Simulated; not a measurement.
# LaPb3 (Pm-3m): coupling and resistivity by level of theory

How much do the functional and the lattice constant change phonon scattering in LaPb3 (Pm-3m)?

Main program and level: unnamed code; DFT PBEsol, scalar-relativistic, plane waves, PAW, in the first sound run; inputs show where later runs differ.

## Step 1: Starting point

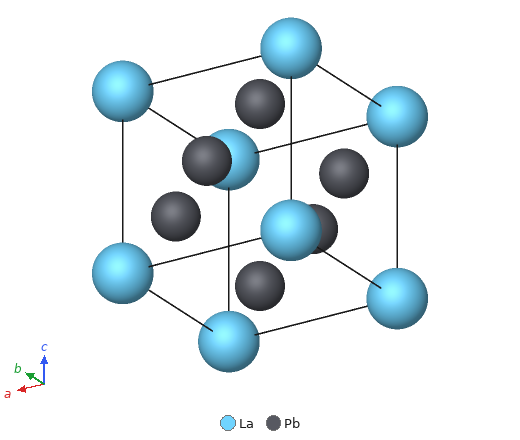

Start, viewed from a free direction; lanthanum blue, lead dark grey. Some periodic images of atoms are drawn too.

Structure file:

```cif
data_structure
_symmetry_space_group_name_H-M 'Pm-3m'
_symmetry_Int_Tables_number 221
_cell_length_a 4.8930
_cell_length_b 4.8930
_cell_length_c 4.8930
_cell_angle_alpha 90.000
_cell_angle_beta 90.000
_cell_angle_gamma 90.000
_cell_volume 117.15
loop_
_atom_site_label
_atom_site_type_symbol
_atom_site_symmetry_multiplicity
_atom_site_Wyckoff_symbol
_atom_site_fract_x
_atom_site_fract_y
_atom_site_fract_z
_atom_site_occupancy
La1 La 1 a 0.00000 0.00000 0.00000 1
Pb1 Pb 3 c 0.00000 0.50000 0.50000 1
```

## Step 2: Relaxation

The structure is brought to rest under this functional.

input.yaml reads:

```yaml
crystal:
  lattice:
    - [4.893, 0.0, 0.0]
    - [0.0, 4.893, 0.0]
    - [0.0, 0.0, 4.893]
  atoms:
    - { symbol: La, position: [0.0, 0.0, 0.0] }
    - { symbol: Pb, position: [0.0, 0.5, 0.5] }
    - { symbol: Pb, position: [0.5, 0.0, 0.5] }
    - { symbol: Pb, position: [0.5, 0.5, 0.0] }
kpoints:
  mp_grid: { grid: [6, 6, 6] }
hamiltonian:
  xc: pbesol
scf:
  occupations: { method: gaussian, width: 0.1 }
output:
  forces: true
  stress: true
  eigenvalues: true
relax:
  adjacent_minimum: "off"
  f_tol: 0.005
  max_steps: 80
  cell: { stress_tol: 0.05 }
```

On the command line:

```console
$ dft run input.yaml --threads 8 --pin off --max-ram 16384MiB --backend cpu --events-out ev --progress --plain --runs-dir out
```

Numbers of over 12 decimals in the logs are rounded to 6 here.

Output:

```text
[the first part of the log is left out]
  E_aug_tail   = 0.000135  (compensation charges beyond the density's cutoff)
  E_ewald      = -4771.700668
  E_core_change = 0.355859  (= ΣΔE_core)
  E_smearing   = -0.008895  (= −TS)
  E_closure    = 0.000000  (closes the sum)
  Σ components = -41428.051606   (vs F -41428.051606, Δ=0.00e0)
--- Forces (eV/Å), atoms counted from 1 ---
  atom   1  La    -0.00000000    -0.00000000    -0.00000000
  atom   2  Pb     0.00000000     0.00000000    -0.00000000
  atom   3  Pb     0.00000000     0.00000000    -0.00000000
  atom   4  Pb    -0.00000000    -0.00000000     0.00000000
  max |Σ_I F_I| component: 3.21e-28 eV/Å
--- Stress (GPa, compression-positive) ---
       -0.002666       0.000000       0.000000
        0.000000      -0.002666       0.000000
        0.000000       0.000000      -0.002666
  P = ⅓ Tr σ = -0.0027 GPa (-0.027 kbar)
--- Band table (eV; the first three rows and the last of 20) ---
  k-point 0: bands = ["-20.6963", "-4.8087", "-4.8087", "-4.8087", "-4.7942", "-4.6381", "-4.6381", "-4.5465", "-4.5465", "-4.5465", "-4.4873", "-4.4873", "-4.4498", "-4.4498", "-4.4498", "-4.3432", "-4.3316", "-4.3316", "-4.3316", "0.9932", "5.3699", "5.3699", "9.8038", "9.8038", "9.8038", "13.0144", "13.0144", "13.0144", "13.7967", "13.7967", "13.9505", "13.9505"]
  k-point 1: bands = ["-20.6954", "-4.8241", "-4.8127", "-4.8127", "-4.8034", "-4.6658", "-4.6542", "-4.6542", "-4.6193", "-4.5518", "-4.5305", "-4.4869", "-4.3784", "-4.3749", "-4.3749", "-4.3585", "-4.3315", "-4.2886", "-4.2886", "1.2062", "4.8964", "5.4350", "9.8212", "9.8212", "10.1913", "11.9618", "12.6048", "12.6048", "13.8943", "13.9485", "13.9756", "14.0156"]
  k-point 2: bands = ["-20.6935", "-4.9201", "-4.8744", "-4.8744", "-4.7922", "-4.6519", "-4.6480", "-4.6480", "-4.5720", "-4.5631", "-4.5569", "-4.4868", "-4.4505", "-4.4505", "-4.3982", "-4.3315", "-4.3263", "-4.1448", "-4.1448", "1.7924", "3.8939", "5.5800", "9.8091", "9.8091", "10.8663", "11.1245", "12.3196", "12.3196", "13.7930", "13.9470", "13.9936", "14.0337"]
  k-point 19: bands = ["-20.6881", "-4.7099", "-4.7099", "-4.7099", "-4.6810", "-4.6573", "-4.6573", "-4.6573", "-4.5270", "-4.5270", "-4.5270", "-4.5222", "-4.5222", "-4.5222", "-4.5046", "-4.5046", "-4.3526", "-4.3526", "-4.3526", "3.8200", "3.8200", "3.8200", "7.7514", "9.6203", "9.6203", "9.6203", "13.8405", "13.8405", "13.8405", "13.9519", "13.9519", "13.9519"]
--- Relaxed structure (3 steps of the walk, 3 accepted, 1 SCFs on fresh bases) ---
  F+E_penalty+E_count = -41428.05160586 eV   max|allowed force component| = 2.732e-28 eV/Å   (the final SCF, on the basis selected at the relaxed cell)
  cell:  # Å, volume = 116.2905 Å³
    - [4.881067, 0, 0]
    - [0, 4.881067, 0.0]
    - [0, 0.0, 4.881067]
  atoms:
    - { symbol: La, position: [0, 0, 0] }
    - { symbol: Pb, position: [0, 0.500000, 0.500000] }
    - { symbol: Pb, position: [0.500000, 0, 0.500000] }
    - { symbol: Pb, position: [0.500000, 0.500000, 0] }
```

The job ended after 2.6 s (8 threads of Arm Neoverse V2, shared host; peak memory 0.59 GiB).

The steps of the relaxation:

```tsv
step	energy less that of the first step (eV)	largest force component (eV/Å)	pressure (GPa)	volume (Å³)
1	0.0000	0.0000	-0.40	117.15
2	-0.0010	0.0000	0.18	115.91
3	-0.0012	0.0000	0.00	116.29
4	-0.0011	0.0000	0.00	116.29
```

The log counts 1 steps on a newly chosen plane-wave basis, not all of them marked here; energy and pressure can jump at such steps.

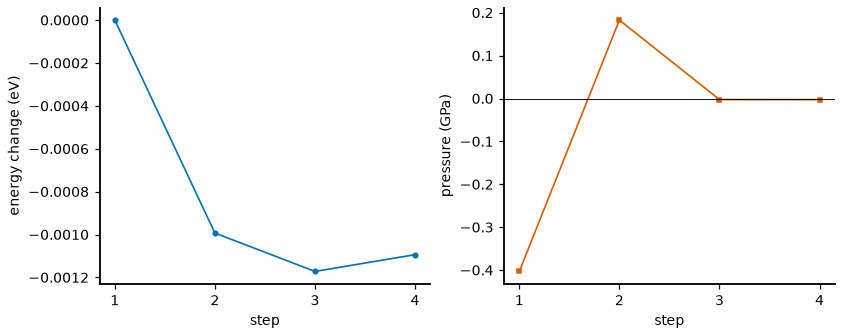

Energy and pressure along the relaxation.

```tsv
conventional cell, symmetrised	before	after	change
a (Å)	4.893	4.881	-0.2 %
b (Å)	4.893	4.881	-0.2 %
c (Å)	4.893	4.881	-0.2 %
volume (Å³/atom)	29.29	29.07	-0.7 %
```

This step gave:

```
pressure          : -0.002666 GPa
volume per atom   : 29.07 Å³
metallic on mesh  : yes
gap on the k-mesh : 0 eV
```

The largest force is now zero by symmetry and the largest stress component 0.0027 GPa.

## Step 3: Relaxing tightly for phonons (LDA, PAW)

The cell is relaxed at this level, with tight thresholds.

This step: DFT LDA, scalar-relativistic, plane waves, PAW.

input.yaml reads:

```yaml
crystal:
  lattice:
    - [4.8810665052, 0.0, 0.0]
    - [0.0, 4.8810665052, 0.0]
    - [0.0, 0.0, 4.8810665052]
  atoms:
    - { symbol: La, position: [0.0, 0.0, 0.0] }
    - { symbol: Pb, position: [0.0, 0.5, 0.5] }
    - { symbol: Pb, position: [0.5, 0.0, 0.5] }
    - { symbol: Pb, position: [0.5, 0.5, 0.0] }
kpoints:
  mp_grid: { grid: [6, 6, 6] }
hamiltonian:
  xc: lda
scf:
  occupations: { method: methfessel_paxton, width: 0.2 }
output:
  forces: true
  stress: true
  eigenvalues: true
relax:
  adjacent_minimum: "off"
  f_tol: 0.001
  max_steps: 60
  cell: { stress_tol: 0.01 }
```

Output:

```text
[the first part of the log is left out]
  E_aug_tail   = 0.000132  (compensation charges beyond the density's cutoff)
  E_ewald      = -4820.376593
  E_core_change = 0.089576  (= ΣΔE_core)
  E_smearing   = 0.008049  (= −TS)
  E_closure    = 0.000000  (closes the sum)
  Σ components = -40885.240120   (vs F -40885.240120, Δ=0.00e0)
[...]
--- Stress (GPa, compression-positive) ---
       -0.002985      -0.000000       0.000000
       -0.000000      -0.002985       0.000000
        0.000000       0.000000      -0.002985
  P = ⅓ Tr σ = -0.0030 GPa (-0.030 kbar)
--- Band table (eV; the first three rows and the last of 20) ---
[...]
--- Relaxed structure (4 steps of the walk, 4 accepted, 1 SCFs on fresh bases) ---
[...]
cell:  # Å, volume = 112.8031 Å³
    - [4.831778, 0, 0]
    - [0, 4.831778, 0.0]
    - [0, 0.0, 4.831778]
  atoms:
    - { symbol: La, position: [0, 0, 0] }
    - { symbol: Pb, position: [0, 0.500000, 0.5] }
    - { symbol: Pb, position: [0.5, 0, 0.5] }
    - { symbol: Pb, position: [0.5, 0.500000, 0] }
```

Elapsed: 3.2 s, on 8 threads; peak memory 0.56 GiB.

The steps of the relaxation:

```tsv
step	energy less that of the first step (eV)	largest force component (eV/Å)	pressure (GPa)	volume (Å³)
1	0.0000	0.0000	-1.72	116.29
2	-0.0149	0.0000	0.95	111.10
3	-0.0196	0.0000	-0.05	112.89
4	-0.0197	0.0000	0.00	112.80
5	-0.0193	0.0000	0.00	112.80
```

The log counts 1 steps on a newly chosen plane-wave basis, not all of them marked here; energy and pressure can jump at such steps.

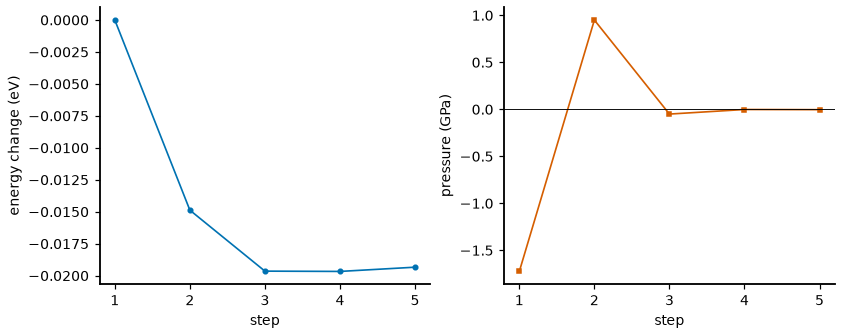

Energy and pressure along the relaxation.

```tsv
conventional cell, symmetrised	before	after	change
a (Å)	4.881	4.832	-1.0 %
b (Å)	4.881	4.832	-1.0 %
c (Å)	4.881	4.832	-1.0 %
volume (Å³/atom)	29.07	28.20	-3.0 %
```

The relaxed structure:

```xyz
4
Lattice="4.8318 0.0000 0.0000 0.0000 4.8318 0.0000 0.0000 0.0000 4.8318" Properties=species:S:1:pos:R:3 pbc="T T T"
La    0.0000    0.0000    0.0000
Pb    0.0000    2.4159    2.4159
Pb    2.4159    0.0000    2.4159
Pb    2.4159    2.4159    0.0000
```

This step gave:

```
pressure        : -0.002985 GPa
volume per atom : 28.20 Å³
```

The largest force is now zero by symmetry and the largest stress component 0.0030 GPa, small enough for phonons.

## Step 4: Resistivity: LDA at its own relaxed cell

The functional sets the lattice constant, the bands and the force constants.

input.yaml reads:

```yaml
crystal:
  lattice:
    - [4.8317777359, 0.0, 0.0]
    - [0.0, 4.8317777359, 0.0]
    - [0.0, 0.0, 4.8317777359]
  atoms:
    - { symbol: La, position: [0.0, 0.0, 0.0] }
    - { symbol: Pb, position: [0.0, 0.5, 0.5] }
    - { symbol: Pb, position: [0.5, 0.0, 0.5] }
    - { symbol: Pb, position: [0.5, 0.5, 0.0] }
kpoints:
  mp_grid: { grid: [4, 4, 4] }
hamiltonian:
  xc: lda
scf:
  occupations: { method: methfessel_paxton, width: 0.2 }
output:
  eigenvalues: true
phonons:
  method: dfpt
  qmesh: [2, 2, 2]
  temperatures: { t_max: 1000, t_step: 50 }
  qpath:
    path:
      - [[0.0, 0.0, 0.0], [0.0, 0.5, 0.0], [0.5, 0.5, 0.0], [0.0, 0.0, 0.0], [0.5, 0.5, 0.5], [0.0, 0.5, 0.0]]
      - [[0.5, 0.5, 0.5], [0.5, 0.5, 0.0]]
    npoints: 10
  electrical_resistivity:
    mesh: [8, 8, 8]
    temperatures: [20.0, 50.0, 80.0, 100.0, 150.0, 200.0, 273.0, 300.0, 400.0, 500.0, 600.0, 800.0]
  superconductivity: { mesh: [8, 8, 8], eliashberg_equations: false }
  electron_occupations: "off"
```

Output:

```text
[the first part of the log is left out]
  E_hartree    = 1273.391648
  E_xc         = -797.909149
  E_vxc        = -551.104067  (∫ρ·V_xc dr)
  E_paw        = -35557.550579  (= ΣΔE_a)
  E_vpaw       = -1086.668381  (= ΣTr[D̂ρ^β])
  E_aug_tail   = 0.000132  (compensation charges beyond the density's cutoff)
  E_ewald      = -4820.376593
  E_core_change = 0.089576  (= ΣΔE_core)
  E_smearing   = -0.011722  (= −TS)
  E_closure    = 0.000000  (closes the sum)
  Σ components = -40885.093900   (vs F -40885.093900, Δ=0.00e0)
--- Band table (eV; the first three rows and the last of 10) ---
  k-point 0: bands = ["-20.3710", "-4.5110", "-4.5110", "-4.5110", "-4.4916", "-4.3323", "-4.3323", "-4.2282", "-4.2282", "-4.2282", "-4.1526", "-4.1526", "-4.1081", "-4.1081", "-4.1081", "-4.0059", "-3.9860", "-3.9860", "-3.9860", "1.0903", "5.6143", "5.6143", "10.0575", "10.0575", "10.0575", "13.2926", "13.2926", "13.2926", "14.1762", "14.1762", "14.2757", "14.3123"]
  k-point 1: bands = ["-20.3688", "-4.5732", "-4.5416", "-4.5416", "-4.4988", "-4.3594", "-4.3571", "-4.3571", "-4.2877", "-4.2405", "-4.2175", "-4.1519", "-4.0690", "-4.0690", "-4.0425", "-4.0032", "-3.9860", "-3.8509", "-3.8509", "1.5810", "4.6305", "5.7537", "10.0686", "10.0686", "10.9037", "11.6248", "12.6988", "12.6988", "14.2577", "14.2649", "14.3356", "14.3499"]
  k-point 2: bands = ["-20.3666", "-4.6841", "-4.6205", "-4.6205", "-4.4853", "-4.3094", "-4.2556", "-4.2541", "-4.2495", "-4.2495", "-4.2177", "-4.2162", "-4.2162", "-4.1557", "-4.0999", "-3.9859", "-3.9686", "-3.7175", "-3.7175", "2.5910", "3.2478", "5.9171", "10.0071", "10.0071", "10.6990", "12.3921", "12.6379", "12.6379", "13.3937", "14.2592", "14.3541", "14.3581"]
  k-point 9: bands = ["-20.3614", "-4.4027", "-4.4027", "-4.4027", "-4.3759", "-4.3472", "-4.3472", "-4.3472", "-4.1993", "-4.1993", "-4.1993", "-4.1900", "-4.1900", "-4.1900", "-4.1824", "-4.1824", "-4.0126", "-4.0126", "-4.0126", "4.0098", "4.0098", "4.0098", "7.9354", "9.9126", "9.9126", "9.9126", "14.1474", "14.1474", "14.1474", "14.2650", "14.2650", "14.2650"]
--- Phonons (Γ-DFPT): 3 representative perturbations + reference (Σ response iterations 12) ---
  ASR residual: 1.641e-5 → 0.000e0 eV/Å²; symmetrization residual: 1.779e-7 eV/Å²
  ASR residual per site (eV/Å²): 1.64e-5 5.09e-6 5.09e-6 5.09e-6
  Γ frequencies (cm⁻¹): 0.00 0.00 0.00 52.34 52.34 52.34 66.09 66.09 66.09 107.81 107.81 107.81
--- Phonons (arbitrary-q DFPT): 4 irreducible q on the 2×2×2 mesh ---
  q = [0.0000, 0.0000, 0.0000] (star 1, of the zone-centre solve; hermiticity 9.55e-8, symmetrization 1.10e-11): -0.00 -0.00 0.00 52.34 52.34 52.34 66.09 66.09 66.09 107.81 107.81 107.81
  q = [0.0000, 0.0000, -0.5000] (star 3, 7 solved perturbations in 171 linear systems a pass and spin channel, the states on 27 of 64 k-point pairs; hermiticity 1.12e-7, symmetrization 5.33e-12): 37.00 37.00 48.50 48.50 52.84 63.90 63.90 64.87 71.52 84.73 99.85 99.85
  q = [0.0000, -0.5000, -0.5000] (star 3, 7 solved perturbations in 171 linear systems a pass and spin channel, the states on 27 of 64 k-point pairs; hermiticity 7.23e-8, symmetrization 1.49e-12): 37.50 41.36 41.36 50.76 61.44 65.44 75.20 75.20 75.53 78.06 95.39 95.39
  q = [-0.5000, -0.5000, -0.5000] (star 1, 3 solved perturbations in 63 linear systems a pass and spin channel, the states on 27 of 64 k-point pairs; hermiticity 1.00e-7, symmetrization 2.62e-11): -4.92 -4.92 -4.92 31.33 31.33 54.30 54.30 54.30 55.15 120.38 120.38 120.38
  sum rule: each row above includes the acoustic sum rule's correction from the zone centre's row sums; it moved no ω² by more than (0.18 cm⁻¹)²
  mesh force constants: q→R imaginary residual 1.87e-17; ASR residual 1.641e-5 → 0.000e0 eV/Å²; symmetrization residual 1.983e-15 eV/Å²
  interpolated dispersion: 62 rows × 12 modes
  density of states and harmonic sums: on the 14×14×14 q-mesh, interpolated from the force constants of a 2×2×2 supercell (no non-analytic term)
  largest difference from the sums on the solved wave vectors: F 2.23e-1 eV, S 2.87e-4 and C_V 6.44e-5 eV/K
  zero-point energy: 0.047517 eV/cell   skipped modes (ω ≤ 0): 6, of them read as no rigid motion or as one in doubt: 3 (1.093e-3 modes/cell left out, lowest -4.92 cm⁻¹)   left out of the sums: 1.82e-4 of the cell's modes: C_V's classical limit lies that fraction below 3 k_B per atom; for a crystal, a wire or a layer, F and S can be off by more, and a phonons.interpolated_qmesh denser along its periods is the remedy for the sampling
Error: electrical resistivity: the mode of lowest frequency at the wavevector [-0.5000, -0.5000, -0.5000] is imaginary, -4.92 cm⁻¹ (written negative): the force constants describe an unstable lattice; relax the structure, enlarge phonons.supercell (under dfpt, kpoints.mp_grid), or, with a block electrical_resistivity or superconductivity, name a file of force constants under which the crystal is stable (phonons.electron_phonon_force_constants)
The harmonic force constants that this run solved are whole in <dir>
```

The job ended after 38 s (8 threads; peak memory 0.83 GiB).

The run ended with an error.

The program's message: “electrical resistivity: the mode of lowest frequency at the wavevector [-0.5000, -0.5000, -0.5000] is imaginary, -4.92 cm⁻¹ (written negative): the force constants describe an unstable lattice; relax …”

The run stops because a mode is imaginary on the scattering mesh, where no scattering rate is defined; denser k meshes, other smearings and, between solved wavevectors, finer q meshes show whether the instability is real.

[end of part 1 of 4]

[Logs are printed without paths, hosts, clocks, repeated set-up lines and the standing remarks that a program may print on its own settings, such as how far it seeks lower states.]

[Hosts, paths, dates, database ids (printed as entryN), source tags and the programs' standing remarks are cut or masked in the printed files.]
